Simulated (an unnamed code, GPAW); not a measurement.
**Sr2FeBrO3: orbital moments and g values**

What g values does Sr2FeBrO3 have, along which axes, and how far do they hang on the level of theory?

Method: DFT, PBE+U, plane-wave PAW, PAW set soft_1, collinear spin, scalar-relativistic, in the unnamed code.

## Step 1: The starting structure

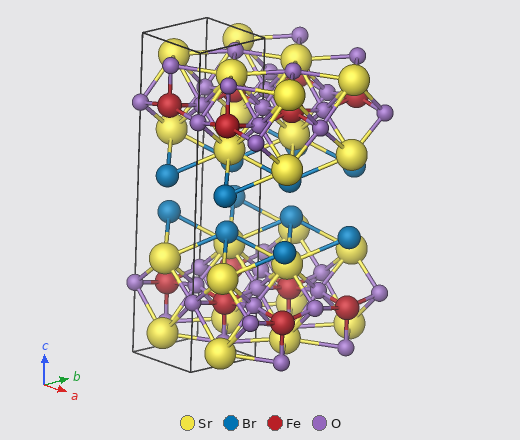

Start, viewed from a free direction; strontium yellow, bromine blue, iron red, oxygen purple. 2×2×1 cells are drawn. Some periodic images of atoms are drawn too.

Structure file:

```cif
data_structure
_symmetry_space_group_name_H-M 'P4/nmm:1'
_symmetry_Int_Tables_number 129
_cell_length_a 3.9307
_cell_length_b 3.9307
_cell_length_c 15.1516
_cell_angle_alpha 90.000
_cell_angle_beta 90.000
_cell_angle_gamma 90.000
_cell_volume 234.10
loop_
_atom_site_label
_atom_site_type_symbol
_atom_site_symmetry_multiplicity
_atom_site_Wyckoff_symbol
_atom_site_fract_x
_atom_site_fract_y
_atom_site_fract_z
_atom_site_occupancy
Sr1 Sr 2 c 0.00000 0.50000 0.90900 1
Sr2 Sr 2 c 0.00000 0.50000 0.67480 1
Br1 Br 2 c 0.50000 0.00000 0.58420 1
Fe1 Fe 2 c 0.50000 0.00000 0.80434 1
O1 O 2 c 0.50000 0.00000 0.92930 1
O2 O 4 f 0.00000 0.00000 0.78229 1
```

The structure is an entry of the Crystallography Open Database.

The 2 Fe moments of the cell that is run start parallel. In a paramagnet exchange averages the ions' tensors into one line, which the cell's tensor stands for; it tells nothing where the spins pair up instead.

## Step 2: The main run

One collinear run gives the spin density; a second pass then couples the two spin channels by spin-orbit coupling for several directions of the moment, which gives orbital moments and direction energies. U = 4 eV on Fe (orthogonalised atomic projectors) is meant to offset the tendency of semilocal functionals to spread the spin.

input.yaml

```yaml
crystal:
  lattice:
    - [3.9307, 0.0, 0.0]
    - [0.0, 3.9307, 0.0]
    - [0.0, 0.0, 15.1516]
  atoms:
    - { symbol: Sr, position: [0.0, 0.5, 0.909] }
    - { symbol: Sr, position: [0.5, 0.0, 0.091] }
    - { symbol: Sr, position: [0.0, 0.5, 0.6748] }
    - { symbol: Sr, position: [0.5, 0.0, 0.3252] }
    - { symbol: Br, position: [0.5, 0.0, 0.5842] }
    - { symbol: Br, position: [0.0, 0.5, 0.4158] }
    - { symbol: Fe, position: [0.5, 0.0, 0.80434], spin: 5.0 }
    - { symbol: Fe, position: [0.0, 0.5, 0.19566], spin: 5.0 }
    - { symbol: O, position: [0.5, 0.0, 0.9293] }
    - { symbol: O, position: [0.0, 0.5, 0.0707] }
    - { symbol: O, position: [0.0, 0.0, 0.78229] }
    - { symbol: O, position: [0.5, 0.5, 0.78229] }
    - { symbol: O, position: [0.5, 0.5, 0.21771] }
    - { symbol: O, position: [0.0, 0.0, 0.21771] }
magnetization:
  spin_polarized: true
kpoints:
  mp_grid: { grid: [4, 4, 1] }
scf:
  lower_state_search: "off"
  occupations: { method: fermi_dirac, width: 0.01 }
hamiltonian:
  xc: pbe
  hubbard:
    sites: [{ species: Fe, l: d, u_eff: 4 }]
    projectors: ortho-atomic
  pseudopotentials: { kind: paw, paw: { folder: soft_1 } }
output:
  forces: true
  eigenstates:
    nscf_kmesh: { grid: [4, 4, 1] }
    top_band: c89
    magnetocrystalline_anisotropy:
      directions: [[1, 0, 0], [0, 1, 0], [0, 0, 1], [1, 1, 0], [1, 0, 1], [0, 1, 1]]
# [... lines on directions and stored grids left out ...]
```

On the command line:

```
dft run input.yaml --threads 4 --pin off --max-ram 9216MiB --backend cpu --events-out ev --progress --plain --runs-dir out
```

Numbers of over 12 decimals in the logs are rounded to 6 here.

The log of the run:

```text
Engine: dft, x86_64-unknown-linux-gnu
Pseudopotentials: kind: paw
Pseudopotential: Sr, paw, valence charge 10, recommended cutoff 420 eV (normal), soft_1/Sr.paw
Pseudopotential: Br, paw, valence charge 7, recommended cutoff 420 eV (normal), soft_1/Br.paw
Pseudopotential: Fe, paw, valence charge 16, recommended cutoff 420 eV (normal), soft_1/Fe.paw
Pseudopotential: O, paw, valence charge 6, recommended cutoff 420 eV (normal), soft_1/O.paw
Functional definition: PBE
  parameter kappa = 0.804
  parameter beta = 0.066725
  exchange = pbe_x(kappa = kappa, mu = beta*pi^2/3)
  correlation = pbe_c(beta = beta)
Crystal: 14 atoms, lattice volume = 234.098 Å³
Basis set: ecut = 420 eV, 4603 PW (Γ), exchange–correlation on 54×54×216 points (8 copies of the dense FFT grid, shifted against one another)
Bands: 80, of which v1, the nominal top of the filled ones, is band 61 counted from 1 (60 counted from 0)
Symmetry: 16 space group operations
Space group: P4/nmm (ITA 129), of the structure as read, at distance tolerance 6.2e-5 Å
Magnetic group: BNS 129.411 (UNI 1071), of the structure as read, at distance tolerance 6.2e-5 Å
k-points: 6 of 16
Non-local potential: Sr, projectors of the file, l = 0: 3, l = 1: 2, l = 2: 2
Non-local potential: Br, projectors of the file, l = 0: 2, l = 1: 2, l = 2: 2
Non-local potential: Fe, projectors of the file, l = 0: 3, l = 1: 2, l = 2: 3, l = 3: 1
Non-local potential: O, projectors of the file, l = 0: 2, l = 1: 2, l = 2: 1
PAW form: soft (Blöchl's): semilocal exchange-correlation on the pseudo side does not see the compensation charge
PAW one-centre angular grid: Sr, 110 points (default); XC on 64 Gauss nodes
PAW one-centre angular grid: Br, 110 points (default); XC on 64 Gauss nodes
PAW one-centre angular grid: Fe, 590 points (default); XC on 64 Gauss nodes
PAW one-centre angular grid: O, 110 points (default); XC on 64 Gauss nodes
Initial density: superposition of atomic densities (chi_scale 0.1, normalization cell, long waves kept (reshape's long-wave potential 0.04 eV rms))
Starting moments: Σ|m| = 10 μB on 2 of 14 sites
Initial wavefunctions: pseudopotential atomic-orbital guess
Functional: x = pbe(κ = 0.804, μ = 0.219515), c = pbe(β = 0.066725)
SCF iter   1: F=—  HF=-32122.848476 eV  |F-HF|=—  |Δ(HF+E_count)|=         —  Δρ=3.25e-2 (↑2.77e-2 ↓3.25e-2)  dr2=1.20e1  dr2_m=4.85e-1  M=9.988 μB ∫|m|=9.988 μB  β_m=0.30  ethr=3.10e-3  ⟨swp⟩=11.5  Hψ=5166  notcnv=0  defer=13
preconditioner: auto → Resta (q_TF=auto, 2.447 Å⁻¹)  ε∞=4.2  [insulator: Δε(μ)=0.056 eV  Ē_g=13.364 eV  σ=0.010 eV  W_gap=0.88  n_scr=66 (ndim 8)  ℏωp=24.0 eV  f_vac=0.000  D(μ)=1.17/eV (n_scr^D=4)  ε∞_Penn≈4.2]
spin=Collinear: Resta preconditioning applied to the charge; magnetization (m = ρ↑ − ρ↓) channel mixes plain (no charge-response kernel on spin).
SCF iter   2: F=—  HF=-32121.479449 eV  |F-HF|=—  |Δ(HF+E_count)|=    1.37e0  Δρ=2.13e-2 (↑1.92e-2 ↓2.13e-2)  dr2=5.20e0  dr2_m=2.99e-1  M=10.000 μB ∫|m|=10.001 μB  β_m=0.30  ethr=3.10e-3  ⟨swp⟩=3.1  Hψ=1495  notcnv=0  defer=131
SCF iter   3: F=—  HF=-32120.411564 eV  |F-HF|=—  |Δ(HF+E_count)|=    1.07e0  Δρ=1.31e-2 (↑1.29e-2 ↓1.31e-2)  dr2=4.99e-1  dr2_m=2.70e-1  M=10.000 μB ∫|m|=10.001 μB  β_m=0.30  ethr=3.10e-3  ⟨swp⟩=4.2  Hψ=2078  notcnv=0  defer=129
SCF iter   4: F=—  HF=-32120.502974 eV  |F-HF|=—  |Δ(HF+E_count)|=   9.14e-2  Δρ=1.17e-2 (↑9.58e-3 ↓1.17e-2)  dr2=1.33e-1  dr2_m=2.15e-1  M=9.999 μB ∫|m|=10.002 μB  β_m=0.30  ethr=4.09e-4  ⟨swp⟩=3.2  Hψ=1747  notcnv=0  defer=134
SCF iter   5: F=—  HF=-32120.605680 eV  |F-HF|=—  |Δ(HF+E_count)|=   1.03e-1  Δρ=7.80e-3 (↑7.80e-3 ↓7.31e-3)  dr2=1.78e-2  dr2_m=1.18e-1  M=10.000 μB ∫|m|=10.005 μB  β_m=0.30  ethr=1.09e-4  ⟨swp⟩=2.8  Hψ=1435  notcnv=0  defer=134
SCF iter   6: F=—  HF=-32120.658493 eV  |F-HF|=—  |Δ(HF+E_count)|=   5.28e-2  Δρ=6.72e-3 (↑5.77e-3 ↓6.72e-3)  dr2=1.05e-2  dr2_m=8.22e-2  M=10.000 μB ∫|m|=10.008 μB  β_m=0.30  ethr=1.46e-5  ⟨swp⟩=3.2  Hψ=1603  notcnv=0  defer=134
SCF iter   7: F=—  HF=-32120.688352 eV  |F-HF|=—  |Δ(HF+E_count)|=   2.99e-2  Δρ=4.98e-3 (↑4.55e-3 ↓4.98e-3)  dr2=4.92e-3  dr2_m=4.81e-2  M=10.000 μB ∫|m|=10.011 μB  β_m=0.30  ethr=8.60e-6  ⟨swp⟩=3.2  Hψ=1577  notcnv=0  defer=134
SCF iter   8: F=—  HF=-32120.705295 eV  |F-HF|=—  |Δ(HF+E_count)|=   1.69e-2  Δρ=3.91e-3 (↑3.91e-3 ↓2.69e-3)  dr2=4.02e-3  dr2_m=2.32e-2  M=10.000 μB ∫|m|=10.015 μB  β_m=1.00  ethr=4.04e-6  ⟨swp⟩=2.7  Hψ=1528  notcnv=0  defer=134
SCF iter   9: F=—  HF=-32120.719410 eV  |F-HF|=—  |Δ(HF+E_count)|=   1.41e-2  Δρ=1.09e-3 (↑7.31e-4 ↓1.09e-3)  dr2=7.33e-4  dr2_m=1.72e-3  M=10.000 μB ∫|m|=10.024 μB  β_m=0.30  ethr=3.29e-6  ⟨swp⟩=2.5  Hψ=1824  notcnv=0  defer=134
SCF iter  10: F=—  HF=-32120.722206 eV  |F-HF|=—  |Δ(HF+E_count)|=   2.80e-3  Δρ=1.06e-3 (↑6.04e-4 ↓1.06e-3)  dr2=9.23e-4  dr2_m=1.45e-3  M=10.000 μB ∫|m|=10.026 μB  β_m=0.30  ethr=6.00e-7  ⟨swp⟩=2.0  Hψ=1231  notcnv=0  defer=134
Mixer restart at iter 10: flushing history
spin-set hold released at iteration 10 (site moments contracting): the magnetisation degrees of freedom join the quasi-Newton model from the next iteration; the mixer history was flushed
SCF iter  11: F=—  HF=-32120.723779 eV  |F-HF|=—  |Δ(HF+E_count)|=   1.57e-3  Δρ=7.81e-4 (↑6.01e-4 ↓7.81e-4)  dr2=3.56e-4  dr2_m=9.89e-4  M=10.000 μB ∫|m|=10.027 μB  β_m=0.65  ethr=6.00e-7  ⟨swp⟩=2.0  Hψ=1314  notcnv=0  defer=134
SCF iter  12: F=—  HF=-32120.726356 eV  |F-HF|=—  |Δ(HF+E_count)|=   2.58e-3  Δρ=7.50e-4 (↑8.86e-5 ↓7.50e-4)  dr2=1.62e-3  dr2_m=2.64e-4  M=10.000 μB ∫|m|=10.031 μB  β_m=0.57  ethr=2.92e-7  ⟨swp⟩=2.4  Hψ=1707  notcnv=0  defer=134
SCF iter  13: F=—  HF=-32120.726140 eV  |F-HF|=—  |Δ(HF+E_count)|=   2.16e-4  Δρ=1.31e-4 (↑1.31e-4 ↓8.58e-5)  dr2=2.40e-5  dr2_m=1.50e-5  M=10.000 μB ∫|m|=10.032 μB  β_m=0.71  ethr=2.92e-7  ⟨swp⟩=2.0  Hψ=1665  notcnv=0  defer=134
SCF iter  14: F=—  HF=-32120.726676 eV  |F-HF|=—  |Δ(HF+E_count)|=   5.36e-4  Δρ=3.86e-5 (↑2.77e-5 ↓3.86e-5)  dr2=4.61e-6  dr2_m=1.00e-6  M=10.000 μB ∫|m|=10.032 μB  β_m=0.85  ethr=1.97e-8  ⟨swp⟩=2.0  Hψ=1616  notcnv=0  defer=134
SCF iter  15: F=—  HF=-32120.726678 eV  |F-HF|=—  |Δ(HF+E_count)|=   2.11e-6  Δρ=1.38e-5 (↑7.98e-6 ↓1.38e-5)  dr2=7.62e-7  dr2_m=6.51e-8  M=10.000 μB ∫|m|=10.033 μB  β_m=0.93  ethr=3.78e-9  ⟨swp⟩=2.0  Hψ=1218  notcnv=0  defer=134
SCF iter  16: F=—  HF=-32120.726678 eV  |F-HF|=—  |Δ(HF+E_count)|=   1.68e-7  Δρ=7.38e-6 (↑5.87e-6 ↓7.38e-6)  dr2=2.95e-7  dr2_m=8.77e-9  M=10.000 μB ∫|m|=10.033 μB  β_m=0.73  ethr=6.24e-10  ⟨swp⟩=2.0  Hψ=1558  notcnv=0  defer=134
SCF iter  17: F=-32120.726678 eV  HF=-32120.726678 eV  |F-HF|=7.86e-9  |Δ(HF+E_count)|=   5.61e-8  Δρ=2.55e-6 (↑9.71e-7 ↓2.55e-6)  dr2=2.13e-8  dr2_m=2.13e-9  M=10.000 μB ∫|m|=10.033 μB  ethr=8.20e-11  ⟨swp⟩=19.8  Hψ=8678  notcnv=0
SCF 1 converged in 17 iterations: F = -32120.726678 eV  dr2 = 2.13e-8
  greatest PAW one-centre occupation: 1.001 electrons in one spin orbital (limit 2), on the Fe atom at site 7 (counted from 0), in its partial waves of l = 1
NSCF: frozen V_eff on 6 k-points
Magnetocrystalline anisotropy: 0 of 6 k-points coupled
Magnetocrystalline anisotropy: 6 of 6 k-points coupled
SCF converged after 17 iterations
Magnetization: 10.0000 μB (66.0000 up, 56.0000 down)
Absolute magnetization: 10.0321 μB (∫|ρ↑−ρ↓|, with the PAW one-centre terms)
Spin contamination: 0.0129 ħ² per cell (⟨S²⟩ above its minimum at these occupations)
Per-site moments (μB) at R_I (Å): [(0.00360839, 1.010631), (0.00360839, 1.010631), (0.00250008, 1.052893), (0.00250008, 1.052893), (0.017522, 1.278724), (0.017522, 1.278724), (3.749918, 0.781004), (3.749918, 0.781004), (0.207862, 0.781004), (0.207862, 0.781004), (0.220533, 0.822337), (0.220533, 0.822337), (0.220533, 0.822337), (0.220533, 0.822337)]
Free energy (F): -32120.726678 eV
Harris-Foulkes:  -32120.726678 eV  (|F-HF|=7.86e-9)
Internal energy: -32120.726677 eV  (E = F + TS)
E sigma→0 (E₀):  -32120.726678 eV
Entropy (-TS):   -0.000001 eV (-0.000 meV/atom)
Fermi energy:    9.648909 eV
[...]
--- Forces (eV/Å), atoms counted from 1 ---
  atom   1  Sr     0.00000000     0.00000000    -0.00491745
  atom   2  Sr     0.00000000     0.00000000     0.00491745
  atom   3  Sr     0.00000000     0.00000000     0.07436102
  atom   4  Sr     0.00000000     0.00000000    -0.07436102
  atom   5  Br     0.00000000     0.00000000    -0.09938125
  atom   6  Br     0.00000000     0.00000000     0.09938125
  atom   7  Fe     0.00000000     0.00000000    -0.11760662
  atom   8  Fe     0.00000000     0.00000000     0.11760662
  atom   9  O      0.00000000     0.00000000     0.35697969
  atom  10  O      0.00000000     0.00000000    -0.35697969
  atom  11  O      0.00000000     0.00000000    -0.09246487
  atom  12  O     -0.00000000     0.00000000    -0.09246487
  atom  13  O      0.00000000     0.00000000     0.09246487
  atom  14  O     -0.00000000     0.00000000     0.09246487
  max |Σ_I F_I| component: 2.78e-17 eV/Å
--- Band table (eV; the first three rows and the last of 12) ---
[...]
Occupation matrices written to <dir>
```

It took 31 s on 4 threads of Intel Xeon Gold 6455B (Sapphire Rapids), shared host; peak memory 1.1 GiB; 2 min of CPU time.

The cell carries 10.00 μB, S = 5/2 on each ion. Fe (atom 7) has 5 O at 1.89 to 1.99 Å round it and 3.75 μB in its sphere.

From the anisotropy table, summed over the spheres:

```
direction  energy (meV)  orbital moment (μB)  on atom 7 (μB)
  [1 0 0]        0.0000               0.0523          0.0209
  [0 1 0]        0.0000               0.0523          0.0209
  [0 0 1]        1.7826               0.0384          0.0158
  [1 1 0]       -0.0089               0.0524          0.0209
  [1 0 1]        0.8857               0.0453          0.0183
  [0 1 1]        0.8857               0.0453          0.0183
```

With g(n) = 2.0023 + L(n)/S, L and S summed over the cell's ions (S = 5), fitted to a symmetric tensor and averaged over the point group, the principal values are:

```
     g  axis x  axis y  axis z
2.0100    0.00    0.00    1.00
2.0128    0.00    1.00    0.00
2.0128    1.00    0.00    0.00
```

The direction energies per ion, fitted to a tensor and divided by S(S − 1/2), give D = +1.44 cm⁻¹ (+43.1 GHz).

(Continued in part 2 of 2.)

[Logs are printed without paths, hosts, clocks, repeated set-up lines and the standing remarks that a program may print on its own settings, such as how far it seeks lower states.]

[Hosts, paths, dates, database ids (printed as entryN), source tags and the programs' standing remarks are cut or masked in the printed files.]
